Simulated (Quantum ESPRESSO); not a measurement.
# A series of single points on Rh

System: Rh (2 atoms in the cell).
Method: Kohn-Sham DFT of a periodic cell, LDA, GBRV 1.5 LDA, no spin polarisation (Quantum ESPRESSO 7.5).

The 7 runs differ only in the geometry, by an even scaling of the cell at fixed fractional positions. The structure derives from a Materials Project entry.

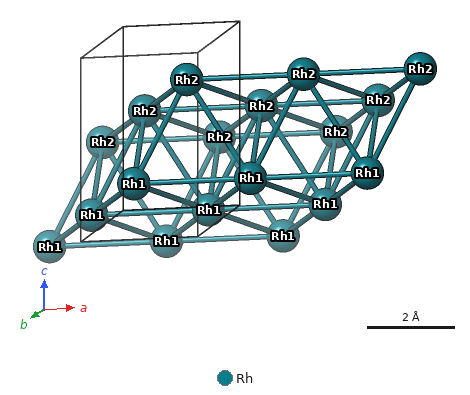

Figure 1. The structure of run 4 (ball-and-stick view of the cell of the calculation, repeated 3 × 3 × 1, seen at an oblique angle; atoms are numbered from 1 in the order of the input). An atom can appear more than once, as a periodic image.

**Input of run 4**
```
&CONTROL
  calculation = 'scf'
  prefix = 'pwscf'
  outdir = './tmp'
  pseudo_dir = './pseudo'
  tstress = .true.
  disk_io = 'nowf'
/
&SYSTEM
  ibrav = 0
  nat = 2
  ntyp = 1
  ecutwfc = 45
  ecutrho = 360
  nbnd = 22
  occupations = 'smearing'
  smearing = 'fd'
  degauss = 0.00367493
/
&ELECTRONS
  conv_thr = 4d-10
  electron_maxstep = 120
  mixing_beta = 0.5
/
ATOMIC_SPECIES
Rh   102.9055 rh_lda_v1.4.uspp.F.UPF
CELL_PARAMETERS angstrom
   2.7309790422    0.0000000000    0.0000000000
  -1.3654895211    2.3650972278    0.0000000000
   0.0000000000    0.0000000000    4.4284890000
ATOMIC_POSITIONS crystal
Rh     0.3333333333    0.6666666667    0.2500000000
Rh     0.6666666667    0.3333333333    0.7500000000
K_POINTS automatic
11 11 6 0 0 0
```

Command:
```bash
OMP_NUM_THREADS=1 mpirun -n 2 pw.x -nk 2 -in pw.in > pw.out
```

Run 3 differs from it as follows:
```diff
-   2.7309790422    0.0000000000    0.0000000000
-  -1.3654895211    2.3650972278    0.0000000000
-   0.0000000000    0.0000000000    4.4284890000
+   2.7126497715    0.0000000000    0.0000000000
+  -1.3563248858    2.3492236138    0.0000000000
+   0.0000000000    0.0000000000    4.3987667018
```

**Results, with one run withheld**

```csv
run,volume per atom (Å³),"free energy per atom, from the lowest run given (meV)",pressure (GPa)
1,13.444,0.00,−2.83
2,13.730,10.40,−8.84
3,14.016,?,?
4,14.302,60.04,−18.69
5,14.588,96.95,−22.71
6,14.874,140.60,−26.23
7,15.160,190.08,−29.27
```

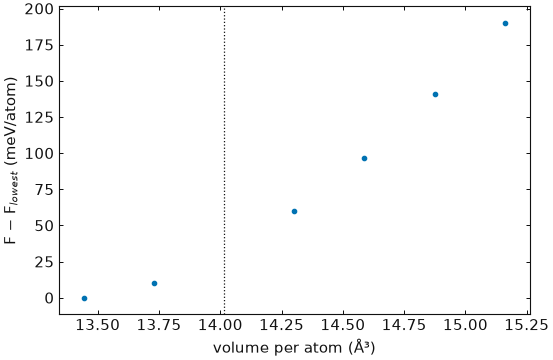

Figure 2. Free energy per atom of the runs given; the dotted line marks run 3.

Fit the runs given and predict run 3.

A cubic polynomial in V^(−2/3) (the Birch–Murnaghan form), fitted to the 6 runs given, misses them by at most 0.01 meV per atom. With x = V^(−2/3) − 0.16951 Å⁻², it reads F = 63.182 − 15051 x + 8.5633e+05 x² + 3.0289e+06 x³ (meV per atom). At run 3 it gives 30.83 meV per atom, and the run itself gives 30.82. The slope of the fit gives a pressure −dF/dV of −14.02 GPa there, and the run prints −14.09 GPa. The two needn't agree exactly: the fit is approximate, and the printed stress is taken on a finite basis. The fit has no minimum inside this range.

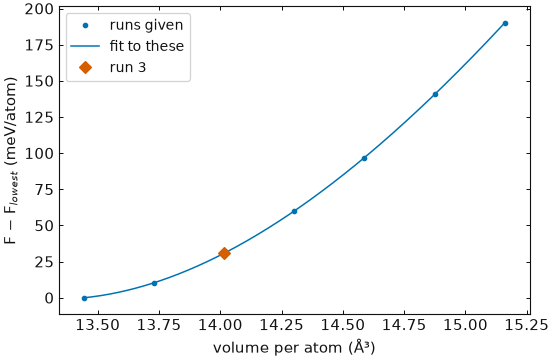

Figure 3. The fit and the withheld run.

**Some lines of the output (run 3)**
```
[...]
     unit-cell volume          =     189.1671 (a.u.)^3
     number of k points=    64  Fermi-Dirac smearing, width (Ry)=  0.0037
     total energy              =    -342.35382640 Ry
     total energy              =    -342.66361591 Ry
     total energy              =    -342.67926810 Ry
     total energy              =    -342.67936073 Ry
     total energy              =    -342.67936141 Ry
     total energy              =    -342.67936146 Ry
     the Fermi energy is    20.6336 ev
!    total energy              =    -342.67936147 Ry
     The total energy is F=E-TS. E is the sum of the following terms:
     Computing stress (Cartesian axis) and pressure
          total   stress  (Ry/bohr**3)                   (kbar)     P=     -140.95
```

Notes on the run: negative rho.

Time and hardware: 7 timed runs behind this (LDA single point; inputs of 2 atoms) took 7 to 8.8 s of wall time each (median 7.9 s), on 2 MPI ranks of Intel Xeon 6975P-C (Granite Rapids). The hosts were shared with other jobs.
